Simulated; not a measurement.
**BSiP (triplet): correlated methods under varied settings at a displaced geometry (v1)**

What do other methods and options give for BSiP (triplet) at this geometry, and how long do they take?

Program: an electronic-structure code, Gaussian basis. Level of theory: the settings change from run to run. These are calculated values, not measurements.

24 further runs of the same task are left out: 1 for a known fault of the program, 10 that didn't finish, 13 set aside as unsound or not needed. Runs told in other sessions of the task aren't counted.

## 1. What is computed

The geometry is a PBE0/def2-TZVP stationary point (not a proven minimum) with its atoms shifted at random (size 0.040 Å).

3 atoms, charge 0, spin multiplicity 3.

Atoms are counted from 1 here; the program's logs count them from 0.

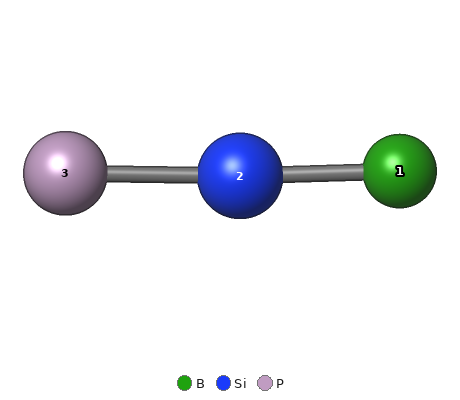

The structure; boron green, silicon blue, phosphorus pink; atoms are numbered from 1 in the order of the file.

## 2. CCSDT(Q) on UHF/6-31G

Contents of in.yaml:

```yaml
crystal:
  periodic: [false, false, false]
  atoms:
    - {symbol: B, position_ang: [-0.015433, -0.009008, 1.931340]}
    - {symbol: Si, position_ang: [-0.016266, -0.025151, 0.058887]}
    - {symbol: P, position_ang: [0.031698, 0.034159, -1.990227]}
basis:
  gaussian: {orbitals: 6-31G}
magnetization: {spin_polarized: true, initial_magnetization: 2}
correlation: {method: ccsdt_q, electrons: outside_noble_gas}
```

On the command line:

```sh
$ dft run in.yaml --threads 1 --pin off --events-out ev --progress --plain --max-ram 2393MiB
```

The program printed, shortened:

```text
Functional definition: HF
  name "HF"
  cite "Fock, Z. Phys. 61, 126 (1930) doi:10.1007/BF01340294"
  parent pbe
[...]
696 factors; integrals over basis functions are off by at most 9.4e-8 eV
[...]
mean field -17798.82539660 eV, -654.0947688478 hartree, gradient 4.4e-10 eV, S^2 3.006443; 24 other end points of the search recorded, 0 dependent functions left out
determinant -17798.82539660 eV, -654.0947688478 hartree, with singles and doubles -17802.58811514 eV, -654.2330462037 hartree
determinant -17798.82525421 eV, -654.0947636153 hartree, with singles and doubles -17802.58771273 eV, -654.2330314156 hartree
determinant -17798.49205243 eV, -654.0825186757 hartree, with singles and doubles -17802.61380825 eV, -654.2339904081 hartree
determinant -17798.49185867 eV, -654.0825115551 hartree, with singles and doubles -17802.61432953 eV, -654.2340095649 hartree
determinant -17798.26930530 eV, -654.0743328695 hartree, with singles and doubles -17802.69334282 eV, -654.2369132497 hartree
determinant -17797.36727987 eV, -654.0411840464 hartree, with singles and doubles -17801.17311433 eV, -654.1810458832 hartree
determinant -17797.32921543 eV, -654.0397852042 hartree, with singles and doubles -17801.15877117 eV, -654.1805187817 hartree
determinant -17796.86129784 eV, -654.0225895497 hartree, with singles and doubles -17800.81635811 eV, -654.1679353339 hartree
[...]
determinant -17796.54531387 eV, -654.0109773530 hartree, with singles and doubles -17800.55016490 eV, -654.1581529138 hartree
determinant -17796.40627031 eV, -654.0058675964 hartree, with singles and doubles -17800.61506385 eV, -654.1605379063 hartree
determinant -17796.39378268 eV, -654.0054086845 hartree, with singles and doubles -17800.58415881 eV, -654.1594021668 hartree
determinant -17796.07063336 eV, -653.9935331660 hartree, with singles and doubles -17799.88165350 eV, -654.1335855730 hartree
determinant -17798.82539660 eV, -654.0947688478 hartree, with singles and doubles -17802.67547620 eV, -654.2362566636 hartree
determinant -17798.82525421 eV, -654.0947636153 hartree, with singles and doubles -17802.67527625 eV, -654.2362493155 hartree
determinant -17798.49205243 eV, -654.0825186757 hartree, with singles and doubles -17802.68076238 eV, -654.2364509269 hartree
determinant -17798.49185867 eV, -654.0825115551 hartree, with singles and doubles -17802.68121937 eV, -654.2364677209 hartree
determinant -17798.26930530 eV, -654.0743328695 hartree, with singles and doubles -17802.69951151 eV, -654.2371399448 hartree
[...]
11 core orbitals not correlated: weight in the atoms' cores, before any rotation towards them, 1.000 or more for the frozen orbitals, at most 0.000 for the correlated occupied ones
reference -17798.26930530 eV, -654.0743328695 hartree; 7, 5 occupied and 17, 19 virtual orbitals, 696 factors
second order -3.57600371 eV of doubles, -0.00000000 eV of singles
cycle   1  -3.79533243 eV  change   -2.2e-1 eV  update   1.5e-1
[...]
cycle  31  -4.70410536 eV  change   -6.0e-7 eV  update   1.2e-6
perturbative correction -0.05585568 eV, -0.0020526582 hartree
Total energy: -17803.02926634 eV, -654.2492582112 hartree
```

Wall time 30 s (1 thread of Arm Neoverse V1, shared host).

From the report: ⟨S²⟩ of the determinant 2.298 (pure triplet: 2.00); correlation -4.7600 eV; T1 0.066; largest double amplitude 0.20.

## 3. CCSD(T)/6-31G*

Contents of in.yaml:

```yaml
crystal:
  periodic: [false, false, false]
  atoms:
    - {symbol: B, position_ang: [-0.015433, -0.009008, 1.931340]}
    - {symbol: Si, position_ang: [-0.016266, -0.025151, 0.058887]}
    - {symbol: P, position_ang: [0.031698, 0.034159, -1.990227]}
basis:
  gaussian: {orbitals: "6-31G*", fitting: {mean_field: def2-universal-jkfit}}
magnetization: {spin_polarized: false, initial_magnetization: 2}
hamiltonian: {xc: {name: B3LYP}}
correlation: {method: ccsd_t, electrons: outside_noble_gas}
```

The command is unchanged.

The program printed, shortened:

```text
Functional definition: B3LYP
  name "B3LYP"
  cite "Stephens, Devlin, Chabalowski & Frisch, J. Phys. Chem. 98, 11623 (1994) doi:10.1021/j100096a001"
  cite "Becke, Phys. Rev. A 38, 3098 (1988) doi:10.1103/PhysRevA.38.3098"
  cite "Lee, Yang & Parr, Phys. Rev. B 37, 785 (1988) doi:10.1103/PhysRevB.37.785"
  cite "Vosko, Wilk & Nusair, Can. J. Phys. 58, 1200 (1980) doi:10.1139/p80-159"
[...]
331 factors; integrals over basis functions are off by at most 7.4e-2 eV
[...]
mean field -17836.37718144 eV, -655.4747714873 hartree, gradient 2.4e-10 eV, S^2 2.000000; 7 other end points of the search recorded, 0 dependent functions left out
[...]
unrestricted determinant -17800.02498982 eV, -654.1388530858 hartree, S^2 2.9929
11 core orbitals not correlated: weight in the atoms' cores, before any rotation towards them, 1.000 or more for the frozen orbitals, at most 0.000 for the correlated occupied ones
reference -17798.41818257 eV, -654.0798040081 hartree; 7, 5 occupied and 35, 37 virtual orbitals, 331 factors
second order -7.53273548 eV of doubles, -0.50289561 eV of singles
cycle   1  -7.03448948 eV  change    9.9e-1 eV  update   2.3e-1
[...]
cycle  18  -7.85166212 eV  change    4.7e-6 eV  update   6.3e-6
perturbative correction -0.63653159 eV, -0.0233921044 hartree
Total energy: -17806.90637627 eV, -654.3917393733 hartree
```

Run time: 44 s. Hardware: 1 thread of Arm Neoverse V1, shared host.

From the report: correlation -8.4882 eV; T1 0.033; largest double amplitude 0.15. The orbitals are Kohn-Sham ones, so correlation energy and T1 don't compare with those on Hartree-Fock orbitals.

## 4. NEVPT4(SD)(4,7)/STO-3G

Contents of in.yaml:

```yaml
crystal:
  periodic: [false, false, false]
  atoms:
    - {symbol: B, position_ang: [-0.015433, -0.009008, 1.931340]}
    - {symbol: Si, position_ang: [-0.016266, -0.025151, 0.058887]}
    - {symbol: P, position_ang: [0.031698, 0.034159, -1.990227]}
basis:
  gaussian: {orbitals: STO-3G}
magnetization: {spin_polarized: false, initial_magnetization: 2}
correlation: {method: fic_nevpt4_sd, electrons: outside_noble_gas, active_space: {window: {electrons: 4, orbitals: 7}, states: [{multiplicity: 3, weights: [1, 0.5]}, {multiplicity: 5, weights: [1]}]}}
```

The command is unchanged.

The program printed, shortened:

```text
Functional definition: HF
  name "HF"
  cite "Fock, Z. Phys. 61, 126 (1930) doi:10.1007/BF01340294"
  parent pbe
[...]
384 factors; integrals over basis functions are off by at most 2.7e-8 eV
[...]
mean field -17594.27268261 eV, -646.5775952596 hartree, gradient 9.6e-6 eV, S^2 2.000000; 15 other end points of the search recorded, 0 dependent functions left out
reference -17594.27268261 eV, -646.5775952596 hartree; 18, 16 occupied and 5, 7 virtual orbitals, 384 factors
state -17595.83704109 eV, -646.6350843735 hartree
state -17595.33150662 eV, -646.6165063244 hartree
state -17595.83704109 eV, -646.6350843735 hartree; corrected -17598.94317158 eV, -646.7492325634 hartree
state -17595.33150662 eV, -646.6165063244 hartree; corrected -17598.81306332 eV, -646.7444511729 hartree
state -17594.94029617 eV, -646.6021296054 hartree
state -17594.94029617 eV, -646.6021296054 hartree; corrected -17597.79348002 eV, -646.7069821779 hartree
Total energy: -17598.45727330 eV, -646.7313761311 hartree
```

Wall time 5.5 s (1 thread of Arm Neoverse V1, shared host).

From the report: 220 determinants; active occupations (of the averaged states) 1.43, 1.00, 0.76, 0.68, 0.09, 0.04, 0.01.

## 5. CCSD on UHF/cc-pVDZ

Contents of in.yaml:

```yaml
crystal:
  periodic: [false, false, false]
  atoms:
    - {symbol: B, position_ang: [-0.015433, -0.009008, 1.931340]}
    - {symbol: Si, position_ang: [-0.016266, -0.025151, 0.058887]}
    - {symbol: P, position_ang: [0.031698, 0.034159, -1.990227]}
basis:
  gaussian: {orbitals: cc-pVDZ}
magnetization: {spin_polarized: true, initial_magnetization: 2}
hamiltonian: {pseudopotentials: {relativity: scalar}}
correlation: {method: ccsd, electrons: valence}
```

Same command.

The program printed, shortened:

```text
Functional definition: HF
  name "HF"
  cite "Fock, Z. Phys. 61, 126 (1930) doi:10.1007/BF01340294"
  parent pbe
[...]
510 factors; integrals over basis functions are off by at most 1.1e-3 eV
[...]
mean field -17835.91356544 eV, -655.4577339134 hartree, gradient 8.7e-11 eV, S^2 2.804864; 37 other end points of the search recorded, 0 dependent functions left out
determinant -17835.91356544 eV, -655.4577339134 hartree, with singles and doubles -17842.72332910 eV, -655.7079881120 hartree
determinant -17835.91281814 eV, -655.4577064507 hartree, with singles and doubles -17842.72300753 eV, -655.7079762946 hartree
determinant -17835.90432270 eV, -655.4573942489 hartree, with singles and doubles -17842.65098985 eV, -655.7053296939 hartree
determinant -17835.90431130 eV, -655.4573938302 hartree, with singles and doubles -17842.65112525 eV, -655.7053346697 hartree
[...]
determinant -17835.90431130 eV, -655.4573938302 hartree, with singles and doubles -17842.71978322 eV, -655.7078578035 hartree
determinant -17835.42852987 eV, -655.4399091850 hartree, with singles and doubles -17842.76988312 eV, -655.7096989410 hartree
determinant -17835.42692062 eV, -655.4398500461 hartree, with singles and doubles -17842.77013463 eV, -655.7097081838 hartree
[...]
11 core orbitals not correlated: weight in the atoms' cores, before any rotation towards them, 1.000 or more for the frozen orbitals, at most 0.000 for the correlated occupied ones
reference -17835.42692062 eV, -655.4398500461 hartree; 7, 5 occupied and 32, 34 virtual orbitals, 510 factors
second order -6.24083316 eV of doubles, -0.00000000 eV of singles
cycle   1  -7.34321965 eV  change   -5.6e-6 eV  update   4.3e-6
WARN: the results are in doubt because among natural orbitals full CI differs from the method by -0.095 eV
Total energy: -17842.77014027 eV, -655.7097083908 hartree
Relativity: scalar
In doubt: among natural orbitals full CI differs from the method by -0.095 eV
```

It took 55 s on 1 thread of Arm Neoverse V1, shared host.

From the report: ⟨S²⟩ of the determinant 2.295 (pure triplet: 2.00); correlation -7.3432 eV; T1 0.068; largest double amplitude 0.15. The program marks this result as in doubt; its last lines say why.

## 6. CCSDT on ROHF/STO-3G

Contents of in.yaml:

```yaml
crystal:
  periodic: [false, false, false]
  atoms:
    - {symbol: B, position_ang: [-0.015433, -0.009008, 1.931340]}
    - {symbol: Si, position_ang: [-0.016266, -0.025151, 0.058887]}
    - {symbol: P, position_ang: [0.031698, 0.034159, -1.990227]}
basis:
  gaussian: {orbitals: STO-3G}
magnetization: {spin_polarized: false, initial_magnetization: 2}
correlation: {method: ccsdt, electrons: all}
scf: {lower_state_search: light}
output: {forces: true}
```

The command is unchanged.

The program printed, shortened:

```text
Functional definition: HF
  name "HF"
  cite "Fock, Z. Phys. 61, 126 (1930) doi:10.1007/BF01340294"
  parent pbe
[...]
384 factors; integrals over basis functions are off by at most 2.7e-8 eV
[...]
mean field -17594.27268261 eV, -646.5775952596 hartree, gradient 9.6e-6 eV, S^2 2.000000; 24 other end points of the search recorded, 0 dependent functions left out
[...]
determinant -17594.27268261 eV, -646.5775952596 hartree, with singles and doubles -17599.11047972 eV, -646.7553810240 hartree
determinant -17594.27029487 eV, -646.5775075119 hartree, with singles and doubles -17599.11078295 eV, -646.7553921675 hartree
determinant -17593.41978200 eV, -646.5462517402 hartree, with singles and doubles -17597.80643697 eV, -646.7074583372 hartree
determinant -17593.41801501 eV, -646.5461868047 hartree, with singles and doubles -17597.80617030 eV, -646.7074485371 hartree
[...]
determinant -17593.32582109 eV, -646.5427987405 hartree, with singles and doubles -17599.19317082 eV, -646.7584198659 hartree
[...]
unrestricted determinant -17596.08033343 eV, -646.6440252018 hartree, S^2 3.3211
reference -17594.27029487 eV, -646.5775075119 hartree; 18, 16 occupied and 5, 7 virtual orbitals, 384 factors
second order -3.94738988 eV of doubles, -0.02337301 eV of singles
cycle   1  -3.85415847 eV  change    1.2e-1 eV  update   2.2e-1
[...]
cycle  30  -5.20086120 eV  change    3.4e-6 eV  update   2.7e-6
WARN: the results are in doubt because among natural orbitals full CI differs from the method by -0.086 eV
[...]
Total energy: -17599.47115607 eV, -646.7686356357 hartree
Atom 0 at    -0.015433    -0.009008     1.931340 Å, force     0.001448    -0.008852    -1.405557 eV/Å
Atom 1 at    -0.016266    -0.025151     0.058887 Å, force     0.053622     0.076309    -1.028020 eV/Å
Atom 2 at     0.031698     0.034159    -1.990227 Å, force    -0.055070    -0.067457     2.433577 eV/Å
Dipole moment:    -0.001045    -0.001426     0.027852 e Å
In doubt: among natural orbitals full CI differs from the method by -0.086 eV
```

Wall time 53 s (1 thread of Arm Neoverse V1, shared host); peak memory 0.45 GiB.

From the report: correlation -5.2009 eV; T1 0.057; largest double amplitude 0.23. The program marks this result as in doubt; its last lines say why.

## 7. CCSD on UHF/cc-pVDZ

Contents of in.yaml:

```yaml
crystal:
  periodic: [false, false, false]
  atoms:
    - {symbol: B, position_ang: [-0.015433, -0.009008, 1.931340]}
    - {symbol: Si, position_ang: [-0.016266, -0.025151, 0.058887]}
    - {symbol: P, position_ang: [0.031698, 0.034159, -1.990227]}
basis:
  gaussian: {orbitals: cc-pVDZ}
magnetization: {spin_polarized: true, initial_magnetization: 2}
hamiltonian: {pseudopotentials: {relativity: none}}
correlation: {method: ccsd, electrons: outside_noble_gas}
```

Same command.

The program printed, shortened:

```text
Functional definition: HF
  name "HF"
  cite "Fock, Z. Phys. 61, 126 (1930) doi:10.1007/BF01340294"
  parent pbe
[...]
510 factors; integrals over basis functions are off by at most 1.1e-3 eV
[...]
mean field -17801.13294247 eV, -654.1795695944 hartree, gradient 2.2e-10 eV, S^2 2.803471; 38 other end points of the search recorded, 0 dependent functions left out
determinant -17801.13294247 eV, -654.1795695944 hartree, with singles and doubles -17807.93690029 eV, -654.4296104326 hartree
determinant -17801.13218697 eV, -654.1795418305 hartree, with singles and doubles -17807.93657425 eV, -654.4295984506 hartree
determinant -17801.12212918 eV, -654.1791722134 hartree, with singles and doubles -17807.86408329 eV, -654.4269344572 hartree
determinant -17800.64984715 eV, -654.1618161690 hartree, with singles and doubles -17807.97458985 eV, -654.4309954981 hartree
[...]
determinant -17801.12212918 eV, -654.1791722134 hartree, with singles and doubles -17807.93273311 eV, -654.4294572913 hartree
determinant -17800.64984715 eV, -654.1618161690 hartree, with singles and doubles -17807.98329108 eV, -654.4313152627 hartree
determinant -17800.64826669 eV, -654.1617580882 hartree, with singles and doubles -17807.98354867 eV, -654.4313247290 hartree
11 core orbitals not correlated: weight in the atoms' cores, before any rotation towards them, 1.000 or more for the frozen orbitals, at most 0.000 for the correlated occupied ones
reference -17800.64826669 eV, -654.1617580882 hartree; 7, 5 occupied and 32, 34 virtual orbitals, 510 factors
second order -6.23447873 eV of doubles, -0.00000000 eV of singles
cycle   1  -7.33528817 eV  change   -6.2e-6 eV  update   3.9e-6
WARN: the results are in doubt because among natural orbitals full CI differs from the method by -0.095 eV
Total energy: -17807.98355486 eV, -654.4313249563 hartree
In doubt: among natural orbitals full CI differs from the method by -0.095 eV
```

Run time: 66 s. Hardware: 1 thread of Arm Neoverse V1, shared host.

From the report: ⟨S²⟩ of the determinant 2.293 (pure triplet: 2.00); correlation -7.3353 eV; T1 0.067; largest double amplitude 0.15. Mind the lines of doubt at the end of the log.

## 8. HF (UHF)/STO-3G

in.yaml, as its differences from that of step 7:

```diff
@@ -7,5 +7,5 @@
 basis:
-  gaussian: {orbitals: cc-pVDZ}
+  gaussian: {orbitals: STO-3G}
 magnetization: {spin_polarized: true, initial_magnetization: 2}
-hamiltonian: {pseudopotentials: {relativity: none}}
-correlation: {method: ccsd, electrons: outside_noble_gas}
+hamiltonian: {xc: hf}
+output: {orbitals: {seedname: orbitals}}
```

The command is unchanged.

The program printed, shortened:

```text
Functional definition: HF
  name "HF"
  cite "Fock, Z. Phys. 61, 126 (1930) doi:10.1007/BF01340294"
  parent pbe
[...]
252 factors; integrals over basis functions are off by at most 5.3e-5 eV
[...]
mean field -17596.08036978 eV, -646.6440265378 hartree, gradient 4.3e-6 eV, S^2 3.321048; 7 other end points of the search recorded, 0 dependent functions left out
reference -17596.08036978 eV, -646.6440265378 hartree; 18, 16 occupied and 5, 7 virtual orbitals, 252 factors
Total energy: -17596.08036978 eV, -646.6440265378 hartree
```

Run time: 0.9 s. Hardware: 1 thread of Arm Neoverse V1, shared host.

From the report: ⟨S²⟩ of the determinant 3.321 (pure triplet: 2.00). The determinant of HF (⟨S²⟩ 3.32) is far from a pure spin state, so its energy mixes those of several spin states; that is harmless only where they are near-degenerate.

## 9. CCSD on ROHF/cc-pVDZ

Contents of in.yaml:

```yaml
crystal:
  periodic: [false, false, false]
  atoms:
    - {symbol: B, position_ang: [-0.015433, -0.009008, 1.931340]}
    - {symbol: Si, position_ang: [-0.016266, -0.025151, 0.058887]}
    - {symbol: P, position_ang: [0.031698, 0.034159, -1.990227]}
basis:
  gaussian: {orbitals: cc-pVDZ}
magnetization: {spin_polarized: false, initial_magnetization: 2}
correlation: {method: ccsd, electrons: outside_noble_gas}
accuracy: high
scf: {lower_state_search: off}
```

Launched as before.

The program printed, shortened:

```text
Functional definition: HF
  name "HF"
  cite "Fock, Z. Phys. 61, 126 (1930) doi:10.1007/BF01340294"
  parent pbe
[...]
985 factors; integrals over basis functions are off by at most 3.3e-9 eV
[...]
mean field -17800.41053301 eV, -654.1530215365 hartree, gradient 2.8e-8 eV, S^2 2.000000; 0 other end points of the search recorded, 0 dependent functions left out
11 core orbitals not correlated: weight in the atoms' cores, before any rotation towards them, 1.000 or more for the frozen orbitals, at most 0.000 for the correlated occupied ones
reference -17800.41053301 eV, -654.1530215365 hartree; 7, 5 occupied and 32, 34 virtual orbitals, 985 factors
second order -6.65262699 eV of doubles, -0.04479618 eV of singles
cycle   1  -6.91284670 eV  change   -2.1e-1 eV  update   1.5e-1
[...]
cycle  38  -7.56201977 eV  change  -4.3e-10 eV  update   1.0e-9
Total energy: -17807.97255278 eV, -654.4309206373 hartree
Checks for a lower state left out: stability, starts, cluster_reference, orbital_swaps, neighbouring_geometries, increment
```

Run time: 2.9 s. Hardware: 1 thread of Arm Neoverse V1, shared host.

From the report: correlation -7.5620 eV; T1 0.065; largest double amplitude 0.15.

## 10. BCCD(T) on ROHF/cc-pVDZ

in.yaml, as its differences from that of step 9:

```diff
@@ -9,4 +9,3 @@
 magnetization: {spin_polarized: false, initial_magnetization: 2}
-correlation: {method: ccsd, electrons: outside_noble_gas}
-accuracy: high
-scf: {lower_state_search: off}
+correlation: {method: bccd_t, electrons: outside_noble_gas}
+scf: {omitted_lower_state_checks: [cluster_reference]}
```

Same command.

The program printed, shortened:

```text
Functional definition: HF
  name "HF"
  cite "Fock, Z. Phys. 61, 126 (1930) doi:10.1007/BF01340294"
  parent pbe
[...]
510 factors; integrals over basis functions are off by at most 1.1e-3 eV
[...]
mean field -17800.41049180 eV, -654.1530200221 hartree, gradient 9.4e-6 eV, S^2 2.000000; 14 other end points of the search recorded, 0 dependent functions left out
11 core orbitals not correlated: weight in the atoms' cores, before any rotation towards them, 1.000 or more for the frozen orbitals, at most 0.000 for the correlated occupied ones
reference -17800.41049180 eV, -654.1530200221 hartree; 7, 5 occupied and 32, 34 virtual orbitals, 510 factors
second order -6.65261901 eV of doubles, -0.04479611 eV of singles
cycle   1  -6.97301093 eV  change   -2.7e-1 eV  update   1.5e-1
[...]
cycle  23  -7.51693266 eV  change    5.9e-6 eV  update   7.2e-6
perturbative correction -0.61655001 eV, -0.0226577949 hartree
Total energy: -17808.54397447 eV, -654.4519199970 hartree
Checks for a lower state left out: cluster_reference
```

Run time: 8 s. Hardware: 1 thread of Arm Neoverse V1, shared host.

From the report: correlation -8.1335 eV; largest double amplitude 0.14.

## 11. All runs side by side

 † marks a result that the program doubts.

```csv
level,correlated,functions,energy (eV),time
CCSDT(Q) on UHF/6-31G,outside noble gas,35,-17803.0293,30 s
CCSD(T)/6-31G* (on B3LYP orbitals),outside noble gas,53,-17806.9064,44 s
"NEVPT4(SD)(4,7)/STO-3G (mean of several states)",outside noble gas,23,-17598.4573,5.5 s
CCSD on UHF/cc-pVDZ (relativity set) †,valence,50,-17842.7701,55 s
CCSDT on ROHF/STO-3G †,all,23,-17599.4712,53 s
CCSD on UHF/cc-pVDZ †,outside noble gas,50,-17807.9836,66 s
HF (UHF)/STO-3G,,23,-17596.0804,0.9 s
CCSD on ROHF/cc-pVDZ,outside noble gas,50,-17807.9726,2.9 s
BCCD(T) on ROHF/cc-pVDZ,outside noble gas,50,-17808.5440,8 s
```

## 12. What came out

| quantity | value |
| --- | --- |
| runs | 9 |
| quickest | HF (UHF)/STO-3G, 0.9 s |
| slowest | CCSD on UHF/cc-pVDZ †, 66 s |

Total energies in different bases, with other cores or another treatment of relativity can't be set against each other. CCSD on UHF/cc-pVDZ † took 73 times as long as HF (UHF)/STO-3G; the jobs differ in more than the method.
